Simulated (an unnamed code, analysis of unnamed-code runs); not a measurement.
# Ba2ZnF6 (I4/mmm), V_F hop (2.9 Å): attempt frequency at charge 0

Aim: the prefactor of a hop in Ba2ZnF6 (I4/mmm) (V_F hop (2.9 Å), charge 0) from the modes of the moving atom at the start and at the top of a path found beforehand. Model: a cell of 54 host atoms with 1 F taken out.

Method: plane-wave PAW DFT, PBEsol; finite-difference force constants of the moving atom alone, in the unnamed code.

**1. The structure**

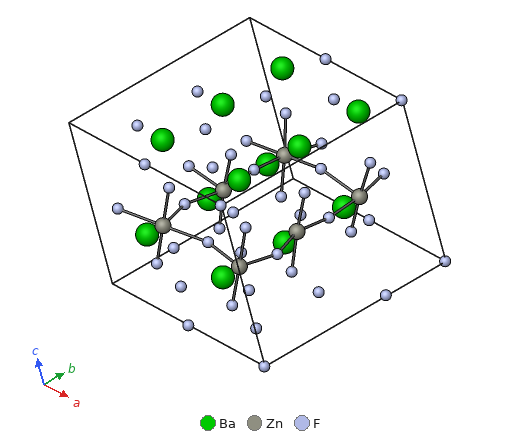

The starting structure, seen slightly off an axis (barium green, zinc grey, fluorine light blue). Bonds to atoms that aren't drawn are left out. Some periodic images of atoms are drawn too.

The cell holds 53 atoms: 12 Ba, 6 Zn and 35 F. Its edges and angles: a = 8.214 Å, b = 12.321 Å, c = 8.445 Å, α = 104.1°, β = 104.1°, γ = 90.0°. It derives from Ba2ZnF6 (space group I4/mmm). Nearest the centre at fractional (0.375, 0.583, 0.000): Zn12 at 1.45 Å, F24 at 1.47 Å, F14 at 2.33 Å, F13 at 2.41 Å, Ba46 at 2.82 Å, Ba10 at 2.85 Å, F53 at 3.13 Å, Zn39 at 3.16 Å.

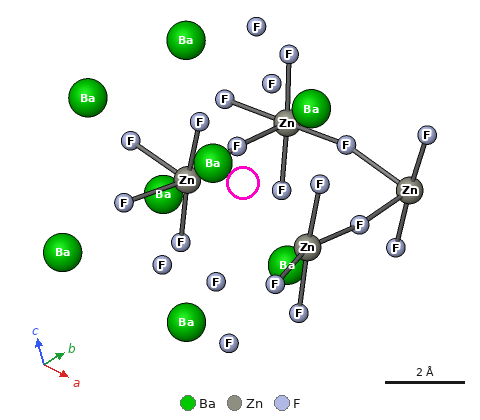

The atoms within 5 Å of the centre. A ring marks the middle of the ideal hop wherever no atom is near it.

The cell's shortest repeat is 8.2 Å.

**2. Vibrations of the moving atom at the start point**

Harmonic transition-state theory takes the prefactor from the modes at the minimum and at the top. Only the moving atom is displaced, by 0.02 Å, which takes six displaced runs and a reference; the host's atoms are held.

The input, q0_M1.start.modes/input.yaml:

```yaml
crystal:
  lattice:
    - [0.0, -8.21403502, 0.0]
    - [12.32105253, 0.0, 0.0]
    - [-2.05350875, 2.05350875, 7.92981408]
  atoms:
    - { symbol: Ba, position: [0.42149132, 0.27953023, 0.69281498] }
    - { symbol: Ba, position: [0.0702722, 0.05188537, 0.30606352] }
    - { symbol: Zn, position: [0.24906667, 0.16703083, -0.00157453] }
    - { symbol: F, position: [0.3124957, 0.20590952, 0.24121153] }
    - { symbol: F, position: [0.18475597, 0.12957626, 0.75545432] }
    - { symbol: F, position: [0.29777022, 0.00037381, -0.01105892] }
    - { symbol: F, position: [0.12389971, 0.25199413, 0.50000183] }
    - { symbol: F, position: [0.37201842, 0.0826508, 0.49781725] }
    - { symbol: F, position: [0.00032617, 0.12791808, 0.00204951] }
    - { symbol: Ba, position: [0.42700397, 0.61664937, 0.69261346] }
    - { symbol: Ba, position: [0.07569537, 0.38411705, 0.30004555] }
    - { symbol: Zn, position: [0.25370383, 0.49914161, 0.00428009] }
    - { symbol: F, position: [0.33330129, 0.531604, 0.24514892] }
    - { symbol: F, position: [0.20044773, 0.46374315, 0.76255067] }
    - { symbol: F, position: [0.19645119, 0.33151866, -0.00224522] }
    - { symbol: F, position: [0.12535366, 0.58252287, 0.49653376] }
    - { symbol: F, position: [0.37563273, 0.41586806, 0.50010437] }
    - { symbol: F, position: [0.00223715, 0.52101405, 0.00957515] }
    - { symbol: Ba, position: [0.42166627, 0.94856317, 0.69225893] }
    - { symbol: Ba, position: [0.07488383, 0.71716159, 0.30060491] }
    - { symbol: Zn, position: [0.25464221, 0.83555459, 0.00164619] }
    - { symbol: F, position: [0.27177268, 0.8847164, 0.23893538] }
    - { symbol: F, position: [0.22291074, 0.78565764, 0.76170062] }
    - { symbol: F, position: [0.25481261, 0.67085681, 0.01996344] }
    - { symbol: F, position: [0.12251901, 0.91667937, 0.51004569] }
    - { symbol: F, position: [0.37371509, 0.74796747, 0.48647218] }
    - { symbol: F, position: [-0.0113276, 0.83768127, -0.04657826] }
    - { symbol: Ba, position: [0.92368525, 0.28250949, 0.70024338] }
    - { symbol: Ba, position: [0.56885948, 0.0493374, 0.29554023] }
    - { symbol: Zn, position: [0.75007341, 0.16756512, 0.00216025] }
    - { symbol: F, position: [0.80872539, 0.21135244, 0.24541982] }
    - { symbol: F, position: [0.68796373, 0.12201215, 0.75888117] }
    - { symbol: F, position: [0.70886898, 0.00358391, 0.01209195] }
    - { symbol: F, position: [0.62397697, 0.24644055, 0.50120499] }
    - { symbol: F, position: [0.86888034, 0.0835157, 0.49766512] }
    - { symbol: F, position: [0.49948085, 0.20568978, -0.00060373] }
    - { symbol: Ba, position: [0.93402591, 0.61655635, 0.70809776] }
    - { symbol: Ba, position: [0.58271245, 0.38268651, 0.31324028] }
    - { symbol: Zn, position: [0.73658232, 0.49660163, -0.00233578] }
    - { symbol: F, position: [0.80282004, 0.54184344, 0.24241754] }
    - { symbol: F, position: [0.68901903, 0.44892998, 0.75433597] }
    - { symbol: F, position: [0.80564997, 0.33042259, 0.00188031] }
    - { symbol: F, position: [0.63586647, 0.5843948, 0.51151497] }
    - { symbol: F, position: [0.88141478, 0.41830769, 0.5071333] }
    - { symbol: Ba, position: [0.91773385, 0.9514315, 0.69640615] }
    - { symbol: Ba, position: [0.58245336, 0.71364866, 0.30421632] }
    - { symbol: Zn, position: [0.74574322, 0.83465109, -0.00170918] }
    - { symbol: F, position: [0.84473367, 0.86819573, 0.23769366] }
    - { symbol: F, position: [0.65946252, 0.80291131, 0.75710828] }
    - { symbol: F, position: [0.74118561, 0.6641141, -0.02331195] }
    - { symbol: F, position: [0.62236324, 0.91469479, 0.48708981] }
    - { symbol: F, position: [0.87899061, 0.74986219, 0.50974952] }
    - { symbol: F, position: [0.51442264, 0.82984966, 0.05536966] }
  symmetry: { detect: false }
basis:
  ecutwfc: 420
  xc_grid: 2
hamiltonian:
  xc: pbesol
kpoints:
  mp_grid: { grid: [1, 1, 1], shift: [0.25, 0.25, 0.25] }
magnetization:
  spin_polarized: true
  initial_magnetization: 1
  spin_locking: { lock_magnetization: hard }
scf:
  occupations: { method: fixed }
  max_iter: 120
phonons:
  supercell: [1, 1, 1]
  displaced_sites: [23]
  amplitude: 0.02
```

Launch:

```sh
$ dft run input.yaml --threads 4 --pin off --max-ram 14131MiB --backend cpu --events-out ev --progress --plain --runs-dir out
```

Numbers of over 12 decimals in the logs are rounded to 6 here.

The program printed:

```text
[... repeated set-up lines and file paths are left out, and long positions are rounded to six places ...]
Engine: dft, aarch64-unknown-linux-gnu
Pseudopotentials: kind: paw
Pseudopotential: Ba, paw, valence charge 10, recommended cutoff 420 eV (normal), Ba.paw
Pseudopotential: Zn, paw, valence charge 12, recommended cutoff 420 eV (normal), Zn.paw
Pseudopotential: F, paw, valence charge 7, recommended cutoff 420 eV (normal), F.paw
Functional definition: PBEsol
  exchange = pbesol_x
  correlation = pbesol_c
Crystal: 53 atoms, lattice volume = 802.541 Å³
Basis set: ecut = 420 eV, 15695 PW (Γ), exchange–correlation on 120×180×120 points (8 copies of the dense FFT grid, shifted against one another)
Bands: 272, of which v1, the nominal top of the filled ones, is band 219 counted from 1 (218 counted from 0)
Symmetry: 1 space group operations
k-points: 1
Non-local potential: Ba, projectors of the file, l = 0: 3, l = 1: 2, l = 2: 2, l = 3: 2
Non-local potential: Zn, projectors of the file, l = 0: 2, l = 1: 2, l = 2: 3, l = 3: 1
Non-local potential: F, projectors of the file, l = 0: 2, l = 1: 2, l = 2: 1
PAW form: soft (Blöchl's): semilocal exchange-correlation on the pseudo side does not see the compensation charge
PAW frozen core: Ba, regenerated for the run's functional, and the local potential with it (the file was generated under x = pbe(κ = 0.804, μ = 0.219515), c = pbe(β = 0.066725))
PAW frozen core: Zn, regenerated for the run's functional, and the local potential with it (the file was generated under x = pbe(κ = 0.804, μ = 0.219515), c = pbe(β = 0.066725))
PAW frozen core: F, regenerated for the run's functional, and the local potential with it (the file was generated under x = pbe(κ = 0.804, μ = 0.219515), c = pbe(β = 0.066725))
PAW one-centre angular grid: Ba, 194 points (default); XC on 64 Gauss nodes
PAW one-centre angular grid: Zn, 590 points (default); XC on 64 Gauss nodes
PAW one-centre angular grid: F, 110 points (default); XC on 64 Gauss nodes
Initial density: superposition of atomic densities (chi_scale 0.1, normalization cell, long waves kept (reshape's long-wave potential 0.43 eV rms))
Starting moments: Σ|m| = 1 μB on 53 of 53 sites
Initial wavefunctions: pseudopotential atomic-orbital guess
Functional: x = pbesol(κ = 0.804, μ = 0.123457), c = pbesol(β = 0.046)
SCF 1 converged in 13 iterations: F = -118130.442860 eV  dr2 = 8.53e-8
  greatest PAW one-centre occupation: 0.994 electrons in one spin orbital (limit 2), on the Zn atom at site 29 (counted from 0), in its partial waves of l = 2
a single point of the input's cell can leave the moments in the input for a lower state (scf.lower_state_search): this run first made a single point of its cell. [...]
Initial density: read from a saved state, or passed on in memory by an earlier SCF of this step, an earlier step, the calling program or the single point that the run made first
Stability of the state it starts from, as read at its close in the collinear treatment: not read negative (Ritz values of 1 − χ₀K, real part plus size of imaginary part, from 0.83 to 1.0, by its mixing steps under no symmetry); [...]
Starting moments: Σ|m| = 1 μB on 53 of 53 sites; this step starts from the density that it was given
iter 1 solved again at ethr=1.69e-7 eV; its pass at ethr=3.10e-3 eV (dr2=7.40e-4 eV) is discarded
SCF iter   1: F=—  HF=-118130.442153 eV  |F-HF|=—  |Δ(HF+E_count)|=         —  Δρ=1.78e-6 (↑1.73e-6 ↓1.78e-6)  dr2=8.76e-8  dr2_m=1.40e-10  M=1.000 μB ∫|m|=1.024 μB  β_m=0.30  ethr=1.69e-7  ⟨swp⟩=3.0  Hψ=3334  notcnv=0  defer=102
eigensolver tolerance schedule: the retry pair's looser diagonalisation over-reported the residual by 8440.90 of it (diagonalisation noise at 0.85 of the residual, at the tolerance the schedule requests for it); [...]
preconditioner: auto → Resta (q_TF=auto, 2.465 Å⁻¹)  ε∞=4.0  [insulator: Δε(μ)=2.165 eV  Ē_g=15.884 eV  n_scr=198 (ndim 8)  ℏωp=27.4 eV  f_vac=0.009  ε∞_Penn≈4.0]
spin=Collinear: Resta preconditioning applied to the charge; magnetization (m = ρ↑ − ρ↓) channel mixes plain (no charge-response kernel on spin).
SCF iter   2: F=—  HF=-118130.442860 eV  |F-HF|=—  |Δ(HF+E_count)|=   7.07e-4  Δρ=1.02e-6 (↑1.00e-6 ↓1.02e-6)  dr2=4.29e-8  dr2_m=3.20e-11  M=1.000 μB ∫|m|=1.024 μB  β_m=0.45  ethr=2.00e-11  ⟨swp⟩=3.0  Hψ=1241  notcnv=0  defer=102
SCF iter   3: F=—  HF=-118130.442860 eV  |F-HF|=—  |Δ(HF+E_count)|=   1.94e-8  Δρ=5.83e-7 (↑5.79e-7 ↓5.83e-7)  dr2=1.63e-8  dr2_m=5.04e-12  M=1.000 μB ∫|m|=1.024 μB  β_m=0.63  ethr=9.81e-12  ⟨swp⟩=2.5  Hψ=796  notcnv=0  defer=102
SCF iter   4: F=-118130.442860 eV  HF=-118130.442860 eV  |F-HF|=5.82e-11  |Δ(HF+E_count)|=   9.95e-9  Δρ=1.74e-7 (↑1.73e-7 ↓1.74e-7)  dr2=7.42e-10  dr2_m=3.40e-12  M=1.000 μB ∫|m|=1.024 μB  ethr=1.00e-12  ⟨swp⟩=14.0  Hψ=3762  notcnv=0
SCF 2 converged in 4 iterations: F = -118130.442860 eV  dr2 = 7.42e-10
Initial density: handed on by an earlier stage of this run
Initial wavefunctions: those handed on with the density
iter 1 solved again at ethr=1.89e-7 eV; its pass at ethr=3.10e-3 eV (dr2=8.25e-4 eV) is discarded
[...]
SCF 4 converged in 7 iterations: F = -118130.441237 eV  dr2 = 6.66e-11
[...]
SCF 5 converged in 9 iterations: F = -118130.442570 eV  dr2 = 4.14e-11
[...]
SCF 6 converged in 7 iterations: F = -118130.442591 eV  dr2 = 4.94e-11
[...]
SCF iter   8: F=—  HF=-118130.442604 eV  |F-HF|=—  |Δ(HF+E_count)|=  8.59e-10  Δρ=1.90e-7 (↑1.89e-7 ↓1.90e-7)  dr2=7.50e-10  dr2_m=1.86e-13  M=1.000 μB ∫|m|=1.024 μB  β_m=0.66  ethr=1.02e-12  ⟨swp⟩=2.0  Hψ=723  notcnv=0  defer=92
SCF iter   9: F=-118130.442604 eV  HF=-118130.442604 eV  |F-HF|=5.82e-11  |Δ(HF+E_count)|=  1.02e-10  Δρ=3.27e-8 (↑3.26e-8 ↓3.27e-8)  dr2=3.14e-11  dr2_m=4.20e-14  M=1.000 μB ∫|m|=1.024 μB  ethr=1.00e-12  ⟨swp⟩=3.0  Hψ=1852  notcnv=0
SCF 7 converged in 9 iterations: F = -118130.442604 eV  dr2 = 3.14e-11
iter 1 solved again at ethr=4.05e-9 eV; its pass at ethr=3.10e-3 eV (dr2=1.77e-5 eV) is discarded
SCF iter   1: F=—  HF=-118130.442509 eV  |F-HF|=—  |Δ(HF+E_count)|=         —  Δρ=3.09e-5 (↑3.09e-5 ↓3.08e-5)  dr2=1.03e-5  dr2_m=1.89e-8  M=1.000 μB ∫|m|=1.024 μB  β_m=0.30  ethr=4.05e-9  ⟨swp⟩=3.0  Hψ=1782  notcnv=0  defer=92
SCF iter   2: F=—  HF=-118130.442507 eV  |F-HF|=—  |Δ(HF+E_count)|=   1.98e-6  Δρ=1.62e-5 (↑1.62e-5 ↓1.62e-5)  dr2=1.73e-6  dr2_m=8.71e-9  M=1.000 μB ∫|m|=1.024 μB  β_m=0.39  ethr=2.36e-9  ⟨swp⟩=2.0  Hψ=863  notcnv=0  defer=92
SCF iter   3: F=—  HF=-118130.442507 eV  |F-HF|=—  |Δ(HF+E_count)|=   1.74e-8  Δρ=7.24e-6 (↑7.18e-6 ↓7.24e-6)  dr2=3.11e-7  dr2_m=2.07e-9  M=1.000 μB ∫|m|=1.024 μB  β_m=0.66  ethr=3.95e-10  ⟨swp⟩=2.0  Hψ=863  notcnv=0  defer=92
SCF iter   4: F=—  HF=-118130.442507 eV  |F-HF|=—  |Δ(HF+E_count)|=   4.58e-8  Δρ=6.01e-7 (↑6.01e-7 ↓6.00e-7)  dr2=6.05e-9  dr2_m=3.88e-12  M=1.000 μB ∫|m|=1.024 μB  β_m=0.58  ethr=7.12e-11  ⟨swp⟩=2.0  Hψ=770  notcnv=0  defer=92
SCF iter   5: F=—  HF=-118130.442507 eV  |F-HF|=—  |Δ(HF+E_count)|=   2.24e-9  Δρ=2.81e-7 (↑2.81e-7 ↓2.81e-7)  dr2=1.13e-9  dr2_m=2.12e-12  M=1.000 μB ∫|m|=1.024 μB  β_m=0.71  ethr=1.38e-12  ⟨swp⟩=2.0  Hψ=859  notcnv=0  defer=92
SCF iter   6: F=—  HF=-118130.442507 eV  |F-HF|=—  |Δ(HF+E_count)|=  7.28e-11  Δρ=1.07e-7 (↑1.06e-7 ↓1.07e-7)  dr2=2.42e-10  dr2_m=1.66e-13  M=1.000 μB ∫|m|=1.024 μB  β_m=0.69  ethr=1.00e-12  ⟨swp⟩=2.0  Hψ=715  notcnv=0  defer=92
SCF iter   7: F=-118130.442507 eV  HF=-118130.442507 eV  |F-HF|=0.00e0  |Δ(HF+E_count)|=  1.46e-11  Δρ=4.45e-8 (↑4.43e-8 ↓4.45e-8)  dr2=4.54e-11  dr2_m=2.80e-14  M=1.000 μB ∫|m|=1.024 μB  ethr=1.00e-12  ⟨swp⟩=4.0  Hψ=1595  notcnv=0
SCF 8 converged in 7 iterations: F = -118130.442507 eV  dr2 = 4.54e-11
SCF converged after 4 iterations
Magnetization: 1.0000 μB (219.0000 up, 218.0000 down)
Absolute magnetization: 1.0379 μB (∫|ρ↑−ρ↓|, with the PAW one-centre terms)
Spin contamination: 0.0015 ħ² per cell (⟨S²⟩ above its minimum at these occupations)
Per-site moments (μB) at R_I (Å): [(0.00882145, 1.051109), (2.2687911690897054e-5, 1.051797), (0.000404043, 0.794260), [... 50 left out ...]
Free energy (F): -118130.442860 eV
Harris-Foulkes:  -118130.442860 eV  (|F-HF|=5.82e-11)
Internal energy: -118130.442860 eV  (E = F + TS)
E sigma→0 (E₀):  -118130.442860 eV
Fermi energy:    8.797151 (↑ 8.797151, ↓ 5.453326) eV
--- Per-component energies (eV) ---
  E_band       = -897.966887
  E_kinetic    = 10044.857039
  E_local      = -35155.721709  (includes V_loc(G=0)·N_el)
  E_nonlocal   = 7026.963269
  E_hartree    = 13945.801685
  E_xc         = -5579.625714
  E_vxc        = -5507.073810  (∫ρ·V_xc dr)
  E_paw        = -79252.054722  (= ΣΔE_a)
  E_vpaw       = -5198.664424  (= ΣTr[D̂ρ^β])
  E_aug_tail   = 0.069012  (compensation charges beyond the density's cutoff)
  E_ewald      = -29168.818539
  E_core_change = 8.086820  (= ΣΔE_core)
  E_smearing   = -0.000000  (= −TS)
  E_closure    = 0.000000  (closes the sum)
  Σ components = -118130.442860   (vs F -118130.442860, Δ=0.00e0)
--- Forces (eV/Å), atoms counted from 1 ---
  atom   1  Ba    -0.00407987     0.00064252    -0.00167565
  atom   2  Ba     0.00170682    -0.00472964    -0.00085592
  [... 7 atoms left out ...]
  atom  10  Ba     0.00221366    -0.00270201    -0.00444979
  [... 1 atom left out ...]
  atom  12  Zn     0.00117650     0.00756879     0.00264866
  atom  13  F     -0.00093248    -0.00118923    -0.00576422
  atom  14  F     -0.00235029     0.00045032     0.00231926
  [... 3 atoms left out ...]
  atom  18  F     -0.00074209    -0.00700910    -0.00151032
  [... 5 atoms left out ...]
  atom  24  F     -0.00495080    -0.00046524     0.00249023
  [... 14 atoms left out ...]
  atom  39  Zn    -0.00282217    -0.00508911     0.00404271
  [... 6 atoms left out ...]
  atom  46  Ba     0.00193547     0.00531353     0.00383033
  [... 3 atoms left out ...]
  atom  50  F      0.00640801    -0.00024872    -0.00077720
  [... 2 atoms left out ...]
  atom  53  F      0.00156150     0.00111312    -0.00117330
  max |Σ_I F_I| component: 3.01e-6 eV/Å
--- Band table (eV) ---
  k-point 0 ↑: bands = ["-18.5804", "-18.5008", "-18.4454", "-18.3936", [... 264 left out ...] "15.0762", "15.1039", "15.1779", "15.2060"]
  k-point 0 ↓: bands = ["-18.5774", "-18.4984", "-18.4423", "-18.3914", [... 264 left out ...] "15.0945", "15.1219", "15.1996", "15.2241"]
--- Phonons: 6 displaced members + reference (amplitude 0.02 Å, Σ member SCF iterations 49) ---
  symmetry images taken by strict's conditions (phonons.symmetry_images: auto; settled by no image being taken that strict refuses)
  force constants formed among 1 of 53 sites (F 23); the other 52 at rest. The modes move the named sites alone.
  the frequencies, the zero-point energy and the sums are of the block with the acoustic sum rule laid on its rows. Row sums over every site: 4.5e-5 eV/Å² at the most
  transpose residual: 8.3e-5 eV/Å²
  largest component of a force at the reference: 5.0e-3 eV/Å on a named site, 7.6e-3 eV/Å on a site at rest
  frequencies among the named sites at Γ of the cell (cm⁻¹): 137.68 147.68 353.08
  unstable modes among the named sites: 0
  frequencies as built, with no sum rule (cm⁻¹): 137.69 147.68 353.08
  zero-point energy: 0.039578 eV/cell   skipped modes (ω ≤ 0): 0
  not written: the harmonic force-constant file, the file of eigenvectors (these modes' are written with the force constants), the density of states and the dispersion, which are of every site
```

Run time: 2.7 min. Hardware: 4 threads of Arm Neoverse V2, shared host; peak memory 2.4 GiB.

Numbers from this step:

```
free energy                           : -118130.4429 eV
total moment                          : 1 μB
integral of the absolute spin density : 1.038 μB
spin contamination                    : 0.001541
frequencies of moving atom            : 137.7, 147.7, 353.1 cm⁻¹ (negative: imaginary)
```

The three modes are 138, 148 and 353 cm⁻¹: all real, a minimum for this atom with the others held.

[end of part 1 of 2]

[Logs are printed without paths, hosts, clocks, repeated set-up lines and the standing remarks that a program may print on its own settings, such as how far it seeks lower states.]

[Hosts, paths, dates, database ids (printed as entryN), source tags and the programs' standing remarks are cut or masked in the printed files.]
